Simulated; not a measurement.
**V3Si (Pm-3n): from the first guess to the electronic structure**

Aim: bring V3Si (Pm-3n) to zero pressure, then compute its bands, density of states and charges.

Computed with an electronic-structure code (DFT PBE, scalar-relativistic, plane waves, PAW, unless a step's input says otherwise).

Spin polarisation is switched off on purpose; where the compound carries moments, volume, stiffness and gap are then not the real material's.

## Step 1: The system as given

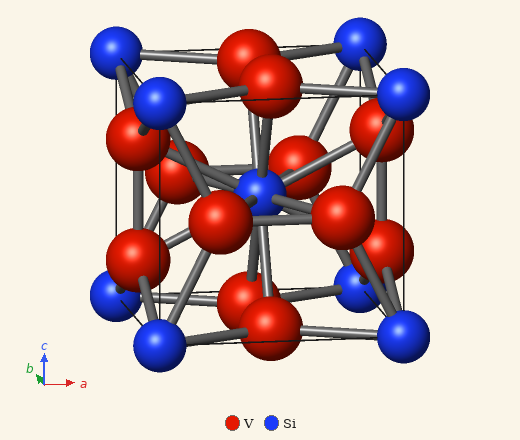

The starting structure, seen slightly off an axis (vanadium red, silicon blue). Atoms on the faces are drawn again on the opposite ones.

Structure file:

```cif
data_structure
_symmetry_space_group_name_H-M 'Pm-3n'
_symmetry_Int_Tables_number 223
_cell_length_a 4.7320
_cell_length_b 4.7320
_cell_length_c 4.7320
_cell_angle_alpha 90.000
_cell_angle_beta 90.000
_cell_angle_gamma 90.000
_cell_volume 105.96
loop_
_atom_site_label
_atom_site_type_symbol
_atom_site_symmetry_multiplicity
_atom_site_Wyckoff_symbol
_atom_site_fract_x
_atom_site_fract_y
_atom_site_fract_z
_atom_site_occupancy
V1 V 6 c 0.25000 0.00000 0.50000 1
Si1 Si 2 a 0.00000 0.00000 0.00000 1
```

## Step 2: The first run

input.yaml reads:

```yaml
crystal:
  lattice:
    - [4.732, 0.0, 0.0]
    - [0.0, 4.732, 0.0]
    - [0.0, 0.0, 4.732]
  atoms:
    - { symbol: V, position: [0.25, 0.0, 0.5] }
    - { symbol: V, position: [0.5, 0.75, 0.0] }
    - { symbol: V, position: [0.75, 0.0, 0.5] }
    - { symbol: V, position: [0.5, 0.25, 0.0] }
    - { symbol: V, position: [0.0, 0.5, 0.75] }
    - { symbol: V, position: [0.0, 0.5, 0.25] }
    - { symbol: Si, position: [0.0, 0.0, 0.0] }
    - { symbol: Si, position: [0.5, 0.5, 0.5] }
basis:
  ecutwfc: 420
  ecutrho_ratio: 4
kpoints:
  mp_grid: { grid: [8, 8, 8] }
hamiltonian:
  xc: pbe
scf:
  occupations: { method: gaussian, width: 0.05 }
output:
  forces: true
  stress: true
  eigenvalues: true
```

The run is started by

```console
> dft run input.yaml --threads 2 --pin off --max-ram 5120MiB --backend cpu --events-out ev --progress --plain --runs-dir out
```

What it wrote:

```text
Warning: RAYON_NUM_THREADS=2 ignored (pool sized by the plan → 2); use --threads N
Engine: dft, x86_64-unknown-linux-gnu
Pseudopotentials: kind: paw
Pseudopotential: V, paw, valence charge 13, recommended cutoff 420 eV (normal), V.paw
Pseudopotential: Si, paw, valence charge 4, recommended cutoff 420 eV (normal), Si.paw
Functional definition: PBE
  parameter kappa = 0.804
  parameter beta = 0.06672455060314922
  exchange = pbe_x(kappa = kappa, mu = beta*pi^2/3)
  correlation = pbe_c(beta = beta)
Crystal: 8 atoms, lattice volume = 105.958 Å³
Basis set: ecut = 420 eV, 2103 PW (Γ), exchange–correlation on 64×64×64 points (8 copies of the dense FFT grid, shifted against one another)
Bands: 52, of which v1, the nominal top of the filled ones, is band 43 counted from 1 (42 counted from 0)
Symmetry: 48 space group operations
Space group: Pm-3n (ITA 223), of the structure as read, at distance tolerance 4.7e-5 Å
k-points: 35 of 512
Non-local potential: V, projectors of the file, l = 0: 3, l = 1: 2, l = 2: 3, l = 3: 1
Non-local potential: Si, projectors of the file, l = 0: 2, l = 1: 2, l = 2: 2
PAW form: soft (Blöchl's): semilocal exchange-correlation on the pseudo side does not see the compensation charge
PAW one-centre angular grid: V, 590 points (default); XC on 64 Gauss nodes
PAW one-centre angular grid: Si, 110 points (default); XC on 64 Gauss nodes
Initial density: superposition of atomic densities (neutral atoms: chi_scale 0, normalization atom), corrected by the library's trained network
Initial wavefunctions: pseudopotential atomic-orbital guess
Functional: x = pbe(κ = 0.804, μ = 0.2195149727645171), c = pbe(β = 0.06672455060314922)
SCF iter   1: F=—  HF=-18749.792827 eV  |F-HF|=—  |Δ(HF+E_count)|=         —  Δρ=5.85e-3  dr2=1.88e-2  ethr=1.77e-3  ⟨swp⟩=6.5  Hψ=6426  notcnv=0  defer=4
preconditioner: auto → Kerker (q_TF=auto, 2.635 Å⁻¹)  [metal: Δε(μ)=0.002 eV  Ē_g=4.022 eV  σ=0.050 eV  W_gap=0.02  n_scr=26 (ndim 8)  ℏωp=22.2 eV  f_vac=0.000  D(μ)=16.18/eV (n_scr^D=250)]
SCF iter   2: F=—  HF=-18749.788469 eV  |F-HF|=—  |Δ(HF+E_count)|=   4.36e-3  Δρ=2.49e-3  dr2=4.47e-3  ethr=2.19e-5  ⟨swp⟩=2.0  Hψ=2578  notcnv=0  defer=17
SCF iter   3: F=—  HF=-18749.787268 eV  |F-HF|=—  |Δ(HF+E_count)|=   1.20e-3  Δρ=5.63e-4  dr2=1.92e-4  ethr=5.20e-6  ⟨swp⟩=2.0  Hψ=2370  notcnv=0  defer=17
SCF iter   4: F=—  HF=-18749.787230 eV  |F-HF|=—  |Δ(HF+E_count)|=   3.86e-5  Δρ=2.02e-4  dr2=2.89e-5  ethr=2.23e-7  ⟨swp⟩=2.0  Hψ=3025  notcnv=0  defer=17
SCF iter   5: F=—  HF=-18749.787888 eV  |F-HF|=—  |Δ(HF+E_count)|=   6.58e-4  Δρ=3.89e-5  dr2=8.98e-7  ethr=3.36e-8  ⟨swp⟩=2.0  Hψ=2261  notcnv=0  defer=17
SCF iter   6: F=-18749.787888 eV  HF=-18749.787888 eV  |F-HF|=4.70e-9  |Δ(HF+E_count)|=   3.18e-8  Δρ=5.72e-6  dr2=2.12e-8  ethr=1.16e-10  ⟨swp⟩=9.3  Hψ=7029  notcnv=0
SCF 1 converged in 6 iterations: F = -18749.787888 eV  dr2 = 2.12e-8
SCF converged after 6 iterations
Free energy (F): -18749.787888 eV
Harris-Foulkes:  -18749.787888 eV  (|F-HF|=4.70e-9)
Internal energy: -18749.767075 eV  (E = F + TS)
E sigma→0 (E₀):  -18749.777482 eV
Entropy (-TS):   -0.020813 eV (-2.602 meV/atom)
Fermi energy:    15.437513 eV
--- Per-component energies (eV) ---
  E_band       = -884.077635
  E_kinetic    = 2107.019867
  E_local      = -6283.518289  (includes V_loc(G=0)·N_el)
  E_nonlocal   = -223.953276
  E_hartree    = 2901.032420
  E_xc         = -897.360446
  E_vxc        = -1091.667845  (∫ρ·V_xc dr)
  E_paw        = -7703.420146  (= ΣΔE_a)
  E_vpaw       = -1194.015339  (= ΣTr[D̂ρ^β])
  E_aug_tail   = 0.001468  (compensation charges beyond the density's cutoff)
  E_ewald      = -8649.568672
  E_smearing   = -0.020813  (= −TS)
  E_closure    = -0.000000  (closes the sum)
  Σ components = -18749.787888   (vs F -18749.787888, Δ=0.00e0)
--- Forces (eV/Å), atoms counted from 1 ---
  atom   1  V      0.00000000    -0.00000000     0.00000000
  atom   2  V      0.00000000    -0.00000000     0.00000000
  atom   3  V     -0.00000000     0.00000000    -0.00000000
  atom   4  V     -0.00000000     0.00000000     0.00000000
  atom   5  V      0.00000000     0.00000000    -0.00000000
  atom   6  V     -0.00000000     0.00000000     0.00000000
  atom   7  Si    -0.00000000     0.00000000     0.00000000
  atom   8  Si    -0.00000000    -0.00000000     0.00000000
  max |Σ_I F_I| component: 2.08e-17 eV/Å
--- Stress (GPa, compression-positive) ---
       -3.714116       0.000000      -0.000000
       -0.000000      -3.714116       0.000000
        0.000000       0.000000      -3.714116
  P = ⅓ Tr σ = -3.7141 GPa (-37.141 kbar)
--- Band table (eV; the first three rows and the last of 35) ---
  k-point 0: bands = ["-48.3535", "-48.2827", "-48.2827", "-48.0815", "-48.0815", "-48.0815", "-22.8182", "-22.8182", "-22.7027", "-22.2641", "-22.2641", "-22.2641", "-21.9920", "-21.9920", "-21.9920", "-21.9795", "-21.9795", "-21.9795", "-21.9090", "-21.9090", "-21.9090", "-21.4675", "-21.4675", "-21.4675", "5.5797", "7.8175", "11.8701", "11.8701", "11.8701", "12.4025", "12.4025", "12.4025", "12.8897", "12.8897", "13.5718", "13.5718", "13.5718", "13.6776", "14.5568", "14.8667", "14.8667", "14.8667", "15.4242", "15.4242", "17.4024", "17.4024", "17.4024", "18.0349", "18.0349", "18.2212", "18.2212", "18.2212"]
  k-point 1: bands = ["-48.3491", "-48.2847", "-48.2770", "-48.0900", "-48.0815", "-48.0815", "-22.8165", "-22.7932", "-22.6850", "-22.2626", "-22.2626", "-22.2515", "-22.0114", "-22.0114", "-21.9895", "-21.9889", "-21.9580", "-21.9580", "-21.9128", "-21.9128", "-21.9122", "-21.5200", "-21.4676", "-21.4676", "5.6775", "7.7692", "11.7666", "11.8887", "11.8887", "12.1124", "12.4334", "12.4334", "12.8510", "13.1367", "13.5942", "13.5942", "13.6665", "13.7731", "14.5770", "14.8677", "14.8884", "14.8884", "15.4438", "15.4672", "17.2306", "17.3518", "17.3518", "17.8979", "17.9560", "18.0784", "18.1549", "18.1549"]
  k-point 2: bands = ["-48.3379", "-48.2906", "-48.2591", "-48.1141", "-48.0815", "-48.0815", "-22.8115", "-22.7734", "-22.5812", "-22.2591", "-22.2591", "-22.2168", "-22.0287", "-22.0287", "-22.0180", "-21.9799", "-21.9363", "-21.9363", "-21.9212", "-21.9207", "-21.9207", "-21.6681", "-21.4679", "-21.4679", "5.9579", "7.6085", "11.4187", "11.6433", "11.9150", "11.9150", "12.5400", "12.5400", "13.0718", "13.6052", "13.6684", "13.6684", "13.8160", "13.9526", "14.6329", "14.8639", "14.8868", "14.8868", "15.4451", "15.5086", "16.7155", "17.2528", "17.2528", "17.7184", "17.8084", "17.8947", "17.9398", "17.9729"]
  k-point 34: bands = ["-48.1951", "-48.1951", "-48.1951", "-48.1951", "-48.1951", "-48.1951", "-22.2113", "-22.2113", "-22.1878", "-22.1878", "-22.1878", "-22.1878", "-22.1878", "-22.1878", "-21.9888", "-21.9888", "-21.9888", "-21.9888", "-21.9888", "-21.9888", "-21.9531", "-21.9531", "-21.9531", "-21.9531", "7.6731", "7.6731", "11.6206", "11.6206", "11.6206", "11.6206", "11.6206", "11.6206", "14.3173", "14.3173", "14.3173", "14.3173", "14.3173", "14.3173", "15.4058", "15.4058", "15.4058", "15.4058", "15.4853", "15.4853", "15.4853", "15.4853", "15.4853", "15.4853", "17.4535", "17.4535", "17.4535", "17.4535"]
```

Run time: 8.4 s. Hardware: 2 threads of AMD EPYC 7R13 (Zen 3), shared host; peak memory 0.52 GiB.

In short: volume 13.245 Å³/atom, pressure -3.71 GPa, metallic.

## Step 3: Next volume: 12.917 Å³/atom

Changes to input.yaml since step 2:

```diff
@@ -2,5 +2,5 @@
   lattice:
-    - [4.732, 0.0, 0.0]
-    - [0.0, 4.732, 0.0]
-    - [0.0, 0.0, 4.732]
+    - [4.692617149, 0.0, 0.0]
+    - [0.0, 4.692617149, 0.0]
+    - [0.0, 0.0, 4.692617149]
   atoms:
```

The run is started by

```console
> dft run input.yaml --threads 2 --pin off --max-ram 5120MiB --backend cpu --events-out ev --progress --plain --runs-dir out
```

What it wrote:

```text
Warning: RAYON_NUM_THREADS=2 ignored (pool sized by the plan → 2); use --threads N
[... 9 set-up lines as earlier in the session ...]
Crystal: 8 atoms, lattice volume = 103.335 Å³
Basis set: ecut = 420 eV, 2007 PW (Γ), exchange–correlation on 64×64×64 points (8 copies of the dense FFT grid, shifted against one another)
Bands: 52, of which v1, the nominal top of the filled ones, is band 43 counted from 1 (42 counted from 0)
[... 2 set-up lines as earlier in the session ...]
k-points: 35 of 512
[... 8 set-up lines as earlier in the session ...]
SCF iter   1: F=—  HF=-18749.816316 eV  |F-HF|=—  |Δ(HF+E_count)|=         —  Δρ=6.00e-3  dr2=1.83e-2  ethr=1.77e-3  ⟨swp⟩=6.4  Hψ=6452  notcnv=0  defer=5
preconditioner: auto → Kerker (q_TF=auto, 2.646 Å⁻¹)  [metal: Δε(μ)=0.016 eV  Ē_g=4.107 eV  σ=0.050 eV  W_gap=0.18  n_scr=26 (ndim 8)  ℏωp=22.5 eV  f_vac=0.000  D(μ)=15.09/eV (n_scr^D=250)]
SCF iter   2: F=—  HF=-18749.811996 eV  |F-HF|=—  |Δ(HF+E_count)|=   4.32e-3  Δρ=2.60e-3  dr2=4.41e-3  ethr=2.13e-5  ⟨swp⟩=2.0  Hψ=2508  notcnv=0  defer=20
SCF iter   3: F=—  HF=-18749.810771 eV  |F-HF|=—  |Δ(HF+E_count)|=   1.23e-3  Δρ=6.21e-4  dr2=2.26e-4  ethr=5.13e-6  ⟨swp⟩=2.1  Hψ=2388  notcnv=0  defer=20
SCF iter   4: F=—  HF=-18749.810718 eV  |F-HF|=—  |Δ(HF+E_count)|=   5.28e-5  Δρ=2.22e-4  dr2=3.03e-5  ethr=2.63e-7  ⟨swp⟩=2.2  Hψ=3048  notcnv=0  defer=20
SCF iter   5: F=—  HF=-18749.811288 eV  |F-HF|=—  |Δ(HF+E_count)|=   5.70e-4  Δρ=4.07e-5  dr2=9.84e-7  ethr=3.53e-8  ⟨swp⟩=2.0  Hψ=2243  notcnv=0  defer=20
SCF iter   6: F=-18749.811288 eV  HF=-18749.811288 eV  |F-HF|=2.90e-9  |Δ(HF+E_count)|=   5.54e-8  Δρ=5.59e-6  dr2=1.66e-8  ethr=1.16e-10  ⟨swp⟩=9.2  Hψ=6999  notcnv=0
SCF 1 converged in 6 iterations: F = -18749.811288 eV  dr2 = 1.66e-8
SCF converged after 6 iterations
Free energy (F): -18749.811288 eV
Harris-Foulkes:  -18749.811288 eV  (|F-HF|=2.90e-9)
Internal energy: -18749.792063 eV  (E = F + TS)
E sigma→0 (E₀):  -18749.801675 eV
Entropy (-TS):   -0.019225 eV (-2.403 meV/atom)
Fermi energy:    15.887930 eV
--- Per-component energies (eV) ---
  E_band       = -844.942948
  E_kinetic    = 2112.718488
  E_local      = -6182.373539  (includes V_loc(G=0)·N_el)
  E_nonlocal   = -223.065775
  E_hartree    = 2868.872456
  E_xc         = -899.340158
  E_vxc        = -1094.344815  (∫ρ·V_xc dr)
  E_paw        = -7704.444727  (= ΣΔE_a)
  E_vpaw       = -1195.620763  (= ΣTr[D̂ρ^β])
  E_aug_tail   = 0.001482  (compensation charges beyond the density's cutoff)
  E_ewald      = -8722.160290
  E_smearing   = -0.019225  (= −TS)
  E_closure    = 0.000000  (closes the sum)
  Σ components = -18749.811288   (vs F -18749.811288, Δ=0.00e0)
--- Forces (eV/Å), atoms counted from 1 ---
  atom   1  V      0.00000000    -0.00000000    -0.00000000
  atom   2  V      0.00000000    -0.00000000     0.00000000
  atom   3  V      0.00000000     0.00000000     0.00000000
  atom   4  V     -0.00000000     0.00000000     0.00000000
  atom   5  V      0.00000000     0.00000000     0.00000000
  atom   6  V      0.00000000     0.00000000     0.00000000
  atom   7  Si    -0.00000000     0.00000000     0.00000000
  atom   8  Si    -0.00000000     0.00000000     0.00000000
  max |Σ_I F_I| component: 1.62e-17 eV/Å
--- Stress (GPa, compression-positive) ---
        0.959089      -0.000000      -0.000000
        0.000000       0.959089       0.000000
       -0.000000       0.000000       0.959089
  P = ⅓ Tr σ = 0.9591 GPa (9.591 kbar)
--- Band table (eV; the first three rows and the last of 35) ---
  k-point 0: bands = ["-47.8709", "-47.7920", "-47.7920", "-47.5729", "-47.5729", "-47.5729", "-22.3889", "-22.3889", "-22.2634", "-21.7884", "-21.7884", "-21.7884", "-21.4927", "-21.4927", "-21.4927", "-21.4778", "-21.4778", "-21.4778", "-21.4019", "-21.4019", "-21.4019", "-20.9406", "-20.9406", "-20.9406", "5.9284", "8.2021", "12.2571", "12.2571", "12.2571", "12.7748", "12.7748", "12.7748", "13.2992", "13.2992", "13.9766", "13.9766", "13.9766", "14.0871", "14.9663", "15.2914", "15.2914", "15.2914", "15.8763", "15.8763", "17.9161", "17.9161", "17.9161", "18.5771", "18.5771", "18.7578", "18.7578", "18.7578"]
  k-point 1: bands = ["-47.8660", "-47.7943", "-47.7858", "-47.5822", "-47.5729", "-47.5729", "-22.3871", "-22.3622", "-22.2447", "-21.7868", "-21.7868", "-21.7746", "-21.5133", "-21.5133", "-21.4892", "-21.4886", "-21.4547", "-21.4547", "-21.4060", "-21.4060", "-21.4053", "-20.9970", "-20.9407", "-20.9407", "6.0287", "8.1532", "12.1698", "12.2753", "12.2753", "12.4856", "12.8081", "12.8081", "13.2424", "13.5504", "13.9983", "13.9983", "14.0703", "14.1820", "14.9874", "15.2923", "15.3150", "15.3150", "15.8974", "15.9220", "17.7389", "17.8626", "17.8626", "18.4314", "18.4933", "18.6252", "18.6886", "18.6886"]
  k-point 2: bands = ["-47.8537", "-47.8008", "-47.7663", "-47.6084", "-47.5729", "-47.5729", "-22.3816", "-22.3406", "-22.1343", "-21.7831", "-21.7831", "-21.7367", "-21.5322", "-21.5322", "-21.5198", "-21.4794", "-21.4310", "-21.4310", "-21.4152", "-21.4146", "-21.4146", "-21.1561", "-20.9410", "-20.9410", "6.3161", "7.9916", "11.8277", "12.0145", "12.2999", "12.2999", "12.9208", "12.9208", "13.4566", "14.0279", "14.0737", "14.0737", "14.2173", "14.3673", "15.0456", "15.2877", "15.3147", "15.3147", "15.9014", "15.9699", "17.2069", "17.7578", "17.7578", "18.2442", "18.3386", "18.4403", "18.4815", "18.4989"]
  k-point 34: bands = ["-47.6970", "-47.6970", "-47.6970", "-47.6970", "-47.6970", "-47.6970", "-21.7321", "-21.7321", "-21.7125", "-21.7125", "-21.7125", "-21.7125", "-21.7125", "-21.7125", "-21.4904", "-21.4904", "-21.4904", "-21.4904", "-21.4904", "-21.4904", "-21.4494", "-21.4494", "-21.4494", "-21.4494", "8.0726", "8.0726", "12.0293", "12.0293", "12.0293", "12.0293", "12.0293", "12.0293", "14.7227", "14.7227", "14.7227", "14.7227", "14.7227", "14.7227", "15.8377", "15.8377", "15.8377", "15.8377", "15.9475", "15.9475", "15.9475", "15.9475", "15.9475", "15.9475", "17.9692", "17.9692", "17.9692", "17.9692"]
```

Run time: 5.6 s. Hardware: 2 threads of AMD EPYC 7R13 (Zen 3), shared host; peak memory 0.51 GiB.

Result: volume 12.917 Å³/atom, pressure 0.96 GPa, a metal on this mesh.

(Part 1 of 2 ends here.)
